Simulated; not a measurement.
# Y2AlSi2: element swaps in one structure, part 2 of 3

The structure type of Y2AlSi2 is kept and its elements are changed: Al → Tl, Si → C. Wanted are volume, gap and formation energy of each.

DFT r2SCAN, scalar-relativistic, plane waves, PAW. The steps go on from the part before.

### Step 4. Rough relaxation on the coarse mesh (Y2TlC2)

input.yaml

```yaml
crystal:
  lattice:
    - [-1.9494527165, 2.730624391, 4.1840315291]
    - [1.9494527165, -2.730624391, 4.1840315291]
    - [1.9494527165, 2.730624391, -4.1840315291]
  atoms:
    - { symbol: "Y", position: [0.289373369, 0.789373369, 0.5] }
    - { symbol: "Y", position: [0.710626631, 0.210626631, 0.5] }
    - { symbol: Tl, position: [0.0, 0.0, 0.0] }
    - { symbol: C, position: [0.7104078642, 0.5, 0.2104078642] }
    - { symbol: C, position: [0.2895921358, 0.5, 0.7895921358] }
basis:
  ecutwfc: 500
kpoints:
  mp_grid: { grid: [6, 6, 6] }
hamiltonian:
  xc: r2scan
scf:
  occupations: { method: gaussian, width: 0.1 }
output:
  forces: true
  stress: true
  eigenvalues: true
relax:
  adjacent_minimum: "off"
  f_tol: 0.05
  max_steps: 60
  cell: { stress_tol: 0.5 }
```

The run is started by

```bash
> dft run input.yaml --threads 1 --pin off --max-ram 2560MiB --backend cpu --events-out ev --progress --plain --runs-dir out
```

Output:

```text
Warning: RAYON_NUM_THREADS=1 ignored (pool sized by the plan → 1); use --threads N
Engine: dft, aarch64-unknown-linux-gnu
Pseudopotentials: kind: paw
Pseudopotential: Y, paw, valence charge 11, recommended cutoff 500 eV (meta_gga), Y.paw
Pseudopotential: Tl, paw, valence charge 13, recommended cutoff 500 eV (meta_gga), Tl.paw
Pseudopotential: C, paw, valence charge 4, recommended cutoff 500 eV (meta_gga), C.paw
Functional definition: r2SCAN
  parameter k0 = 0.174
  parameter k1 = 0.065
  parameter a1 = 4.9479
  exchange = r2scan_x(k0 = k0, k1 = k1, a1 = a1)
  correlation = r2scan_c
Crystal: 5 atoms, lattice volume = 89.090 Å³
Basis set: ecut = 500 eV, 2229 PW (Γ), exchange–correlation on 160×160×160 points (64 copies of the dense FFT grid, shifted against one another)
Bands: 27, of which v1, the nominal top of the filled ones, is band 22 counted from 1 (21 counted from 0)
Symmetry: 8 space group operations
Space group: Immm (ITA 71), of the structure as read, at distance tolerance 4.5e-5 Å
k-points: 46 of 216
Non-local potential: Y, projectors of the file, l = 0: 3, l = 1: 2, l = 2: 2, l = 3: 1
Non-local potential: Tl, projectors of the file, l = 0: 2, l = 1: 2, l = 2: 2, l = 3: 1
Non-local potential: C, projectors of the file, l = 0: 2, l = 1: 2, l = 2: 1
PAW form: soft (Blöchl's): semilocal exchange-correlation on the pseudo side does not see the compensation charge
PAW frozen core: Y, regenerated for the run's functional (the file was generated under x = pbe(κ = 0.804, μ = 0.2195149727645171), c = pbe(β = 0.06672455060314922))
PAW frozen core: Tl, regenerated for the run's functional (the file was generated under x = pbe(κ = 0.804, μ = 0.2195149727645171), c = pbe(β = 0.06672455060314922))
PAW frozen core: C, regenerated for the run's functional (the file was generated under x = pbe(κ = 0.804, μ = 0.2195149727645171), c = pbe(β = 0.06672455060314922))
PAW one-centre angular grid: Y, 590 points (default); XC on 160 Gauss nodes
PAW one-centre angular grid: Tl, 590 points (default); XC on 160 Gauss nodes
PAW one-centre angular grid: C, 302 points (default); XC on 239 of its mesh's 2573 points in the sphere
Initial density: superposition of atomic densities (neutral atoms: chi_scale 0, normalization atom), corrected by the library's trained network
Initial wavefunctions: pseudopotential atomic-orbital guess
Functional: x = r2scan, c = r2scan; τ floored in thin density (d = 2e-4 eV/Å³)
SCF iter   1: F=—  HF=-19678.538201 eV  |F-HF|=—  |Δ(HF+E_count)|=         —  Δρ=9.30e-3  dr2=1.33e-1  dr2_τ=8.22e-2  ethr=1.77e-3  ⟨swp⟩=5.1  Hψ=4940  notcnv=0
preconditioner: auto → Kerker (q_TF=auto, 2.416 Å⁻¹)  [metal: Δε(μ)=0.028 eV  Ē_g=14.775 eV  σ=0.100 eV  W_gap=0.16  n_scr=16 (ndim 8)  ℏωp=24.6 eV  f_vac=0.000  D(μ)=3.27/eV (n_scr^D=28)]
SCF iter   2: F=—  HF=-19678.639026 eV  |F-HF|=—  |Δ(HF+E_count)|=   1.01e-1  Δρ=5.31e-3  dr2=4.68e-2  dr2_τ=9.99e-4  ethr=3.09e-4  ⟨swp⟩=2.2  Hψ=2366  notcnv=0  defer=51
SCF iter   3: F=—  HF=-19678.633746 eV  |F-HF|=—  |Δ(HF+E_count)|=   5.28e-3  Δρ=2.06e-3  dr2=4.41e-3  dr2_τ=5.74e-4  ethr=1.09e-4  ⟨swp⟩=2.2  Hψ=1753  notcnv=0  defer=51
SCF iter   4: F=—  HF=-19678.633489 eV  |F-HF|=—  |Δ(HF+E_count)|=   2.57e-4  Δρ=7.31e-4  dr2=1.23e-3  dr2_τ=1.33e-4  ethr=1.03e-5  ⟨swp⟩=2.0  Hψ=1617  notcnv=0  defer=51
SCF iter   5: F=—  HF=-19678.633407 eV  |F-HF|=—  |Δ(HF+E_count)|=   8.19e-5  Δρ=3.26e-4  dr2=2.37e-4  dr2_τ=1.58e-6  ethr=2.86e-6  ⟨swp⟩=1.6  Hψ=1327  notcnv=0  defer=51
SCF iter   6: F=—  HF=-19678.633401 eV  |F-HF|=—  |Δ(HF+E_count)|=   6.61e-6  Δρ=6.64e-5  dr2=8.98e-6  dr2_τ=8.17e-8  ethr=5.52e-7  ⟨swp⟩=2.0  Hψ=1449  notcnv=0  defer=51
SCF iter   7: F=—  HF=-19678.633402 eV  |F-HF|=—  |Δ(HF+E_count)|=   1.02e-6  Δρ=1.09e-5  dr2=1.82e-7  dr2_τ=6.31e-9  ethr=2.09e-8  ⟨swp⟩=2.7  Hψ=2108  notcnv=0  defer=51
SCF iter   8: F=-19678.633402 eV  HF=-19678.633402 eV  |F-HF|=2.44e-9  |Δ(HF+E_count)|=   6.19e-8  Δρ=2.21e-6  dr2=5.74e-9  dr2_τ=3.28e-10  ethr=2.33e-10  ⟨swp⟩=9.0  Hψ=4979  notcnv=0
SCF 1 converged in 8 iterations: F = -19678.633402 eV  dr2 = 5.74e-9
relax step   1: F+E_penalty+E_count = -19678.63340165 eV  Δ(F+E_penalty+E_count) = +0.000e0 eV  max|allowed force component| = 1.914e0 eV/Å  Δτ_max = 0.0000 Å  P = -5.648 GPa  Ω = 89.090 Å³  (8 SCF iters, dr2 threshold 1.00e-7 eV, accepted)
Crystal: 5 atoms, lattice volume = 84.057 Å³
Basis set: ecut = 500 eV, 2147 PW (Γ), exchange–correlation on 160×160×160 points (64 copies of the dense FFT grid, shifted against one another)
Initial density: handed on by an earlier stage of this run
Initial wavefunctions: those handed on with the density
iter 1 solved again at ethr=7.22e-4 eV; its pass at ethr=3.10e-3 eV (dr2=3.11e-1 eV) is discarded
SCF iter   1: F=—  HF=-19679.447899 eV  |F-HF|=—  |Δ(HF+E_count)|=         —  Δρ=1.53e-2  dr2=3.12e-1  dr2_τ=1.63e0  ethr=7.22e-4  ⟨swp⟩=1.0  Hψ=8051  notcnv=0
preconditioner: auto → Kerker (q_TF=auto, 2.440 Å⁻¹)  [metal: Δε(μ)=0.023 eV  Ē_g=14.859 eV  σ=0.100 eV  W_gap=0.13  n_scr=16 (ndim 8)  ℏωp=25.3 eV  f_vac=0.000  D(μ)=2.11/eV (n_scr^D=14)]
SCF iter   2: F=—  HF=-19679.595966 eV  |F-HF|=—  |Δ(HF+E_count)|=   1.48e-1  Δρ=8.69e-3  dr2=1.03e-1  dr2_τ=2.21e-3  ethr=7.22e-4  ⟨swp⟩=2.3  Hψ=2505  notcnv=0
preconditioner: auto → none  [insulator: Δε(μ)=0.125 eV  Ē_g=14.904 eV  σ=0.100 eV  W_gap=0.62  n_scr=16 (ndim 8)  ℏωp=25.3 eV  f_vac=0.000  D(μ)=1.68/eV (n_scr^D=10)  ε∞_Penn≈3.9]
SCF iter   3: F=—  HF=-19679.595714 eV  |F-HF|=—  |Δ(HF+E_count)|=   2.52e-4  Δρ=5.89e-3  dr2=5.90e-2  dr2_τ=4.06e-3  ethr=2.40e-4  ⟨swp⟩=2.0  Hψ=1906  notcnv=0  defer=5
SCF iter   4: F=—  HF=-19679.585215 eV  |F-HF|=—  |Δ(HF+E_count)|=   1.05e-2  Δρ=1.43e-3  dr2=2.08e-3  dr2_τ=1.85e-4  ethr=1.37e-4  ⟨swp⟩=2.0  Hψ=1657  notcnv=0  defer=6
SCF iter   5: F=—  HF=-19679.585718 eV  |F-HF|=—  |Δ(HF+E_count)|=   5.03e-4  Δρ=7.72e-4  dr2=6.26e-4  dr2_τ=3.31e-5  ethr=4.85e-6  ⟨swp⟩=2.2  Hψ=1897  notcnv=0  defer=6
SCF iter   6: F=—  HF=-19679.585778 eV  |F-HF|=—  |Δ(HF+E_count)|=   6.00e-5  Δρ=2.63e-4  dr2=6.94e-5  dr2_τ=5.62e-6  ethr=1.46e-6  ⟨swp⟩=2.0  Hψ=1774  notcnv=0  defer=6
SCF iter   7: F=—  HF=-19679.585772 eV  |F-HF|=—  |Δ(HF+E_count)|=   6.23e-6  Δρ=5.89e-5  dr2=4.57e-6  dr2_τ=4.08e-7  ethr=1.61e-7  ⟨swp⟩=2.0  Hψ=1836  notcnv=0  defer=6
SCF iter   8: F=-19679.585771 eV  HF=-19679.585771 eV  |F-HF|=1.76e-8  |Δ(HF+E_count)|=   8.52e-7  Δρ=1.72e-5  dr2=2.47e-7  dr2_τ=1.50e-8  ethr=1.16e-9  ⟨swp⟩=6.8  Hψ=6145  notcnv=0
SCF 2 converged in 8 iterations: F = -19679.585771 eV  dr2 = 2.47e-7
relax step   2: F+E_penalty+E_count = -19679.58577081 eV  Δ(F+E_penalty+E_count) = -9.524e-1 eV  max|allowed force component| = 2.190e0 eV/Å  Δτ_max = 0.1460 Å  P = -0.291 GPa  Ω = 84.057 Å³  energy of the carried Pulay correction = +8.399e-4 eV  (8 SCF iters, dr2 threshold 5.00e-7 eV, accepted)
Crystal: 5 atoms, lattice volume = 81.685 Å³
Basis set: ecut = 500 eV, 2075 PW (Γ), exchange–correlation on 160×160×160 points (64 copies of the dense FFT grid, shifted against one another)
iter 1 solved again at ethr=4.91e-4 eV; its pass at ethr=3.10e-3 eV (dr2=2.11e-1 eV) is discarded
SCF iter   1: F=—  HF=-19680.319846 eV  |F-HF|=—  |Δ(HF+E_count)|=         —  Δρ=1.69e-2  dr2=2.33e-1  dr2_τ=5.42e-1  ethr=4.91e-4  ⟨swp⟩=1.0  Hψ=7309  notcnv=0
eigensolver tolerance schedule calibrated: the retry pair's looser diagonalisation under-reported the residual by θ = 0.10 (0.12/decade); ethr = c·dr2/N_el runs at the constant in force after the calibration composes with the one it found (an armed cap, an earlier calibration), c = 6.9e-2
preconditioner: auto → Kerker (q_TF=auto, 2.452 Å⁻¹)  [metal: Δε(μ)=0.019 eV  Ē_g=15.116 eV  σ=0.100 eV  W_gap=0.10  n_scr=16 (ndim 8)  ℏωp=25.7 eV  f_vac=0.000  D(μ)=3.10/eV (n_scr^D=24)]
SCF iter   2: F=—  HF=-19680.442460 eV  |F-HF|=—  |Δ(HF+E_count)|=   1.23e-1  Δρ=8.32e-3  dr2=4.25e-2  dr2_τ=5.83e-3  ethr=3.77e-4  ⟨swp⟩=2.0  Hψ=2116  notcnv=0
SCF iter   3: F=—  HF=-19680.447724 eV  |F-HF|=—  |Δ(HF+E_count)|=   5.26e-3  Δρ=2.86e-3  dr2=7.23e-3  dr2_τ=1.81e-4  ethr=6.87e-5  ⟨swp⟩=2.0  Hψ=1886  notcnv=0
SCF iter   4: F=—  HF=-19680.448728 eV  |F-HF|=—  |Δ(HF+E_count)|=   1.00e-3  Δρ=6.15e-4  dr2=4.14e-4  dr2_τ=1.81e-5  ethr=1.17e-5  ⟨swp⟩=2.0  Hψ=1862  notcnv=0
SCF iter   5: F=—  HF=-19680.448817 eV  |F-HF|=—  |Δ(HF+E_count)|=   8.95e-5  Δρ=1.46e-4  dr2=3.01e-5  dr2_τ=1.20e-6  ethr=6.69e-7  ⟨swp⟩=2.1  Hψ=1987  notcnv=0
SCF iter   6: F=—  HF=-19680.448814 eV  |F-HF|=—  |Δ(HF+E_count)|=   3.34e-6  Δρ=6.70e-5  dr2=5.06e-6  dr2_τ=6.79e-8  ethr=4.86e-8  ⟨swp⟩=2.3  Hψ=1770  notcnv=0
SCF iter   7: F=-19680.448814 eV  HF=-19680.448814 eV  |F-HF|=3.54e-8  |Δ(HF+E_count)|=   7.83e-8  Δρ=1.27e-5  dr2=2.18e-7  dr2_τ=6.29e-9  ethr=8.08e-10  ⟨swp⟩=4.3  Hψ=5874  notcnv=0
SCF 3 converged in 7 iterations: F = -19680.448814 eV  dr2 = 2.18e-7
relax step   3: F+E_penalty+E_count = -19680.44881377 eV  Δ(F+E_penalty+E_count) = -8.630e-1 eV  max|allowed force component| = 2.248e0 eV/Å  Δτ_max = 0.1949 Å  P = +5.267 GPa  Ω = 81.685 Å³  energy of the carried Pulay correction = +1.253e-3 eV  (7 SCF iters, dr2 threshold 5.00e-7 eV, accepted)
[... from here on, the SCF cycles and remarks between the steps are left out ...]
relax step   4: F+E_penalty+E_count = -19680.20210233 eV  Δ(F+E_penalty+E_count) = +2.467e-1 eV  max|allowed force component| = 8.665e0 eV/Å  Δτ_max = 0.1952 Å  P = +17.332 GPa  Ω = 82.528 Å³  energy of the carried Pulay correction = +1.105e-3 eV  (8 SCF iters, dr2 threshold 5.00e-7 eV, rejected (line search))
relax step   5: F+E_penalty+E_count = -19680.79328455 eV  Δ(F+E_penalty+E_count) = -3.445e-1 eV  max|allowed force component| = 2.034e0 eV/Å  Δτ_max = 0.0524 Å  P = +0.680 GPa  Ω = 85.566 Å³  energy of the carried Pulay correction = +5.831e-4 eV  (9 SCF iters, accepted)
relax step   6: F+E_penalty+E_count = -19681.00337207 eV  Δ(F+E_penalty+E_count) = -2.101e-1 eV  max|allowed force component| = 3.168e-1 eV/Å  Δτ_max = 0.0669 Å  P = +0.292 GPa  Ω = 88.420 Å³  energy of the carried Pulay correction = +1.091e-4 eV  (6 SCF iters, dr2 threshold 5.00e-7 eV, accepted)
relax step   7: F+E_penalty+E_count = -19681.01815623 eV  Δ(F+E_penalty+E_count) = -1.478e-2 eV  max|allowed force component| = 1.221e-1 eV/Å  Δτ_max = 0.0038 Å  P = +0.562 GPa  Ω = 88.500 Å³  energy of the carried Pulay correction = +9.599e-5 eV  (6 SCF iters, dr2 threshold 5.00e-7 eV, accepted)
relax step   8: F+E_penalty+E_count = -19681.02451780 eV  Δ(F+E_penalty+E_count) = -6.362e-3 eV  max|allowed force component| = 1.416e-1 eV/Å  Δτ_max = 0.0195 Å  P = +0.387 GPa  Ω = 89.424 Å³  energy of the carried Pulay correction = -5.407e-5 eV  (6 SCF iters, dr2 threshold 5.00e-7 eV, accepted)
relax step   9: F+E_penalty+E_count = -19681.03814814 eV  Δ(F+E_penalty+E_count) = -1.363e-2 eV  max|allowed force component| = 2.870e-2 eV/Å  Δτ_max = 0.0442 Å  P = +0.018 GPa  Ω = 91.164 Å³  energy of the carried Pulay correction = -3.324e-4 eV  (6 SCF iters, dr2 threshold 5.00e-7 eV, accepted)
relax step  10: F+E_penalty+E_count = -19681.06833681 eV  Δ(F+E_penalty+E_count) = -3.019e-2 eV  max|allowed force component| = 6.586e-1 eV/Å  Δτ_max = 0.1025 Å  P = +1.921 GPa  Ω = 95.016 Å³  energy of the carried Pulay correction = -9.301e-4 eV  (7 SCF iters, dr2 threshold 5.00e-7 eV, accepted)
relax step  11: F+E_penalty+E_count = -19681.01880010 eV  Δ(F+E_penalty+E_count) = +4.954e-2 eV  max|allowed force component| = 1.181e0 eV/Å  Δτ_max = 0.1310 Å  P = +2.103 GPa  Ω = 93.036 Å³  energy of the carried Pulay correction = -6.261e-4 eV  (7 SCF iters, dr2 threshold 5.00e-7 eV, rejected (line search))
relax step  12: F+E_penalty+E_count = -19681.09336433 eV  Δ(F+E_penalty+E_count) = -2.503e-2 eV  max|allowed force component| = 1.371e-1 eV/Å  Δτ_max = 0.0510 Å  P = -0.482 GPa  Ω = 96.077 Å³  energy of the carried Pulay correction = -1.090e-3 eV  (9 SCF iters, accepted)
relax step  13: F+E_penalty+E_count = -19681.09511559 eV  Δ(F+E_penalty+E_count) = -1.751e-3 eV  max|allowed force component| = 1.655e-2 eV/Å  Δτ_max = 0.0089 Å  P = +0.337 GPa  Ω = 94.541 Å³  energy of the carried Pulay correction = -8.578e-4 eV  (7 SCF iters, dr2 threshold 5.00e-7 eV, accepted)
relax step  14: F+E_penalty+E_count = -19681.09692515 eV  Δ(F+E_penalty+E_count) = -1.810e-3 eV  max|allowed force component| = 9.420e-3 eV/Å  Δτ_max = 0.0067 Å  P = +0.032 GPa  Ω = 95.403 Å³  energy of the carried Pulay correction = -9.887e-4 eV  (5 SCF iters, dr2 threshold 5.00e-7 eV, accepted)
Basis set: ecut = 500 eV, 2433 PW (Γ), exchange–correlation on 180×180×180 points (64 copies of the dense FFT grid, shifted against one another)
Initial wavefunctions: pseudopotential atomic-orbital guess (no wavefunctions were taken with the density)
iter 1 solved again at ethr=6.67e-8 eV; its pass at ethr=3.10e-3 eV (dr2=2.87e-5 eV) is discarded
SCF iter   1: F=—  HF=-19681.098897 eV  |F-HF|=—  |Δ(HF+E_count)|=         —  Δρ=2.20e-4  dr2=5.04e-6  dr2_τ=3.09e-5  ethr=6.67e-8  ⟨swp⟩=3.9  Hψ=8595  notcnv=0
preconditioner: auto → Kerker (q_TF=auto, 2.389 Å⁻¹)  [metal: Δε(μ)=0.018 eV  Ē_g=9.795 eV  σ=0.100 eV  W_gap=0.10  n_scr=20 (ndim 8)  ℏωp=19.8 eV  f_vac=0.000  D(μ)=3.06/eV (n_scr^D=20)]
SCF iter   2: F=—  HF=-19681.098917 eV  |F-HF|=—  |Δ(HF+E_count)|=   1.94e-5  Δρ=1.16e-4  dr2=1.42e-6  dr2_τ=1.69e-6  ethr=1.17e-8  ⟨swp⟩=2.0  Hψ=2048  notcnv=0
SCF iter   3: F=—  HF=-19681.098998 eV  |F-HF|=—  |Δ(HF+E_count)|=   8.13e-5  Δρ=6.55e-6  dr2=2.64e-8  dr2_τ=6.57e-9  ethr=3.30e-9  ⟨swp⟩=2.0  Hψ=2230  notcnv=0
SCF iter   4: F=—  HF=-19681.098998 eV  |F-HF|=—  |Δ(HF+E_count)|=   3.37e-8  Δρ=2.00e-6  dr2=5.96e-9  dr2_τ=3.26e-10  ethr=1.16e-11  ⟨swp⟩=5.9  Hψ=5116  notcnv=0
SCF iter   5: F=-19681.098998 eV  HF=-19681.098998 eV  |F-HF|=2.91e-11  |Δ(HF+E_count)|=   1.56e-9  Δρ=7.10e-7  dr2=8.92e-10  dr2_τ=9.24e-11  ethr=1.16e-11  ⟨swp⟩=4.0  Hψ=4047  notcnv=0
SCF 15 converged in 5 iterations: F = -19681.098998 eV  dr2 = 8.92e-10
relax step  15: F+E_penalty+E_count = -19681.09899812 eV  Δ(F+E_penalty+E_count) = -2.073e-3 eV  max|allowed force component| = 9.027e-3 eV/Å  Δτ_max = 0.0000 Å  P = +0.054 GPa  Ω = 95.403 Å³  stress off target by 9.87e-2 GPa  SCF on the basis re-selected at this cell (its energy is not comparable with the rows above)  (5 SCF iters)
basis re-selected at this cell: Δ(F+E_penalty+E_count) = -2.073e-3 eV, ΔP = +0.022 GPa vs the last step (what re-selecting the basis moved, of the pressure what is left beyond the Pulay correction that the steps carried, after the strain that the cell walked since its last selection, with what the two solves' SCF thresholds leave and, on support functions, any second-order correction that the steps lacked; it is no measure of the basis error at this ecutwfc). The dense FFT grid was sized anew with the basis: this SCF ran on 45×45×45 points, the steps before it on 40×40×40, so part of this shift can come from that change (see relax.cell in the input reference). This SCF's stress stands 9.87e-2 GPa from its target on what of the cell is left free (relax.cell.stress_tol is 5.00e-1 GPa) and its largest allowed force component is 9.03e-3 eV/Å (relax.f_tol is 5.00e-2 eV/Å): within both
SCF converged after 5 iterations
Free energy (F): -19681.098998 eV
Harris-Foulkes:  -19681.098998 eV  (|F-HF|=2.91e-11)
Internal energy: -19681.083674 eV  (E = F + TS)
E sigma→0 (E₀):  -19681.091336 eV
Entropy (-TS):   -0.015324 eV (-3.065 meV/atom)
Fermi energy:    11.390504 eV
--- Per-component energies (eV) ---
  E_band       = -179.431040
  E_kinetic    = 1122.036224
  E_local      = -2126.009508  (includes V_loc(G=0)·N_el)
  E_nonlocal   = 469.546277
  E_hartree    = 718.265818
  E_xc         = -649.739510
  E_vxc        = -732.096253  (∫ρ·V_xc dr)
  E_paw        = -16076.939568  (= ΣΔE_a)
  E_vpaw       = -392.648475  (= ΣTr[D̂ρ^β])
  E_aug_tail   = 0.000032  (compensation charges beyond the density's cutoff)
  E_vtau       = 43.209363  (kinetic-family band-sum trace: ∫τ·v_τ [+ j·A + Jᵃ·Aᵃ] dr)
  E_ewald      = -3138.925744
  E_core_change = 0.682307  (= ΣΔE_core)
  E_smearing   = -0.015324  (= −TS)
  E_closure    = 0.000000  (closes the sum)
  Σ components = -19681.098998   (vs F -19681.098998, Δ=0.00e0)
--- Forces (eV/Å), atoms counted from 1 ---
  atom   1  Y      0.00000000     0.00000000    -0.00025191
  atom   2  Y      0.00000000     0.00000000     0.00025191
  atom   3  Tl     0.00000000     0.00000000     0.00000000
  atom   4  C      0.00000000     0.00902711     0.00000000
  atom   5  C      0.00000000    -0.00902711     0.00000000
  max |Σ_I F_I| component: 1.58e-30 eV/Å
--- Stress (GPa, compression-positive) ---
        0.098690       0.000000       0.000000
        0.000000       0.075453       0.000000
        0.000000       0.000000      -0.011081
  P = ⅓ Tr σ = 0.0544 GPa (0.544 kbar)
--- Band table (eV; the first three rows and the last of 46) ---
  k-point 0: bands = ["-32.8621", "-32.7881", "-12.6268", "-12.3325", "-12.1347", "-12.0790", "-12.0422", "-12.0356", "-4.0771", "-0.8012", "-0.5494", "-0.4984", "-0.4951", "-0.4815", "3.1680", "3.7411", "6.3712", "6.7554", "9.9963", "10.4104", "11.0682", "11.8084", "11.9754", "13.7297", "14.1540", "14.1673", "14.9587"]
  k-point 1: bands = ["-32.8522", "-32.7872", "-12.6003", "-12.2939", "-12.1735", "-12.1493", "-12.0915", "-12.0792", "-3.9944", "-0.7169", "-0.5849", "-0.5514", "-0.5000", "-0.4969", "2.9323", "4.5051", "6.5897", "6.9142", "9.3952", "10.0142", "11.1897", "11.3176", "11.5137", "13.8942", "13.9565", "14.5023", "14.8069"]
  k-point 2: bands = ["-32.8324", "-32.7854", "-12.5423", "-12.4214", "-12.3110", "-12.1612", "-12.1349", "-12.0710", "-3.8907", "-0.6563", "-0.6142", "-0.5593", "-0.5017", "-0.4911", "3.2574", "5.2738", "6.9288", "6.9531", "7.9717", "10.0648", "10.6845", "10.9389", "11.9502", "13.0221", "13.6824", "14.2768", "15.1256"]
  k-point 45: bands = ["-32.8278", "-32.8223", "-12.6519", "-12.3893", "-12.1309", "-12.1174", "-12.0235", "-11.9601", "-3.9605", "-0.8085", "-0.5542", "-0.5118", "-0.4864", "-0.4781", "3.4873", "3.9727", "5.4765", "6.9073", "9.8597", "10.1163", "11.6995", "11.7130", "12.3282", "12.8893", "13.8091", "14.4995", "14.7523"]
--- Relaxed structure (14 steps of the walk, 12 accepted, 1 SCFs on fresh bases) ---
  F+E_penalty+E_count = -19681.09899812 eV   max|allowed force component| = 9.027e-3 eV/Å   (the final SCF, on the basis selected at the relaxed cell)
  cell:  # Å, volume = 95.4026 Å³
    - [-1.8177293795672793, 2.973956034515017, 4.4120105095417035]
    - [1.8177293795672793, -2.973956034515017, 4.4120105095417035]
    - [1.8177293795672793, 2.973956034515017, -4.4120105095417035]
  atoms:
    - { symbol: Y, position: [0.3156450845587127, 0.8156450845587129, 0.5000000000000001] }
    - { symbol: Y, position: [0.6843549154412872, 0.1843549154412872, 0.5] }
    - { symbol: Tl, position: [9.555181045510737e-19, 2.591285856583152e-21, 9.529268186944904e-19] }
    - { symbol: C, position: [0.616076524429998, 0.49999999999999994, 0.11607652442999813] }
    - { symbol: C, position: [0.38392347557000195, 0.5, 0.883923475570002] }
```

Wall time 4.7 min (1 thread of Arm Neoverse V1, shared host); peak memory 0.86 GiB.

Step by step:

| step | energy from step 1 (eV/cell) | largest force component (eV/Å) | pressure (GPa) | volume (Å³) |
| --- | --- | --- | --- | --- |
| 1 | 0.0000 | 1.9138 | -5.65 | 89.09 |
| 2 | -0.9524 | 2.1899 | -0.29 | 84.06 |
| 3 | -1.8154 | 2.2484 | 5.27 | 81.69 |
| 4 | -1.5687 | 8.6650 | 17.33 | 82.53 |
| 5 | -2.1599 | 2.0342 | 0.68 | 85.57 |
| 6 | -2.3700 | 0.3168 | 0.29 | 88.42 |
| 7 | -2.3848 | 0.1221 | 0.56 | 88.50 |
| 8 | -2.3911 | 0.1416 | 0.39 | 89.42 |
| 9 | -2.4047 | 0.0287 | 0.02 | 91.16 |
| 10 | -2.4349 | 0.6586 | 1.92 | 95.02 |
| 11 | -2.3854 | 1.1809 | 2.10 | 93.04 |
| 12 | -2.4600 | 0.1371 | -0.48 | 96.08 |
| 13 | -2.4617 | 0.0165 | 0.34 | 94.54 |
| 14 | -2.4635 | 0.0094 | 0.03 | 95.40 |
| 15 | -2.4656 | 0.0090 | 0.05 | 95.40 |

Step 1 is the start. Step 15 repeats the geometry before it on a plane-wave basis chosen anew for that cell, so its energy need not be comparable with the rows above. Steps 4, 11 were tried and not accepted.

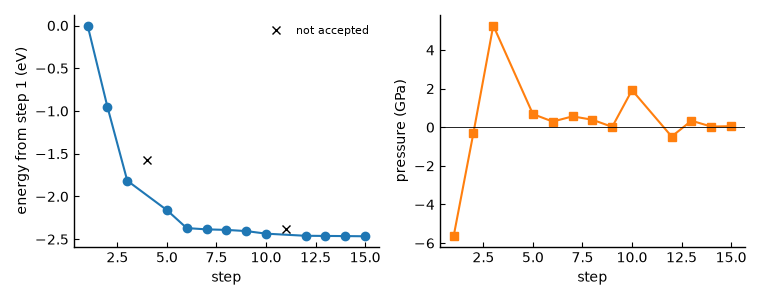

Energy and pressure along the relaxation.

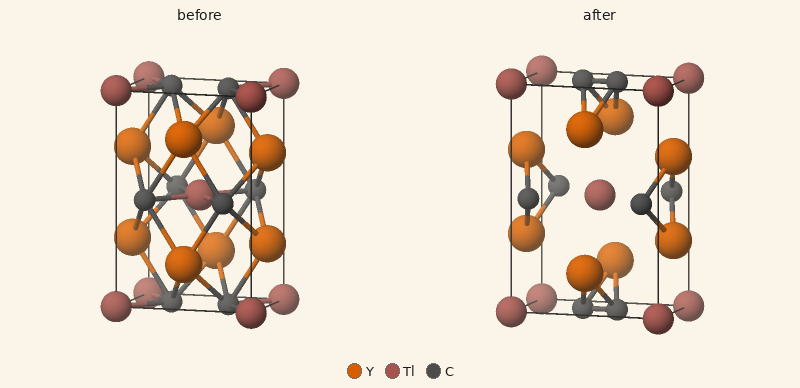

Before and after, at one scale.

Lengths and angles in the start's conventional setting:

|  | before | after | change |
| --- | --- | --- | --- |
| a (Å) | 3.899 | 3.635 | -6.8 % |
| b (Å) | 5.461 | 5.948 | +8.9 % |
| c (Å) | 8.368 | 8.824 | +5.4 % |
| volume (Å³/atom) | 17.82 | 19.08 | +7.1 % |
| shortest distance (Å) | 2.298 | 1.381 | -39.9 % |
| space group (0.01 Å) | Immm | Immm | same |

The run keeps the 8 symmetry operations of the start, so it could not have lowered the symmetry.

(Continued in part 3 of 3.)
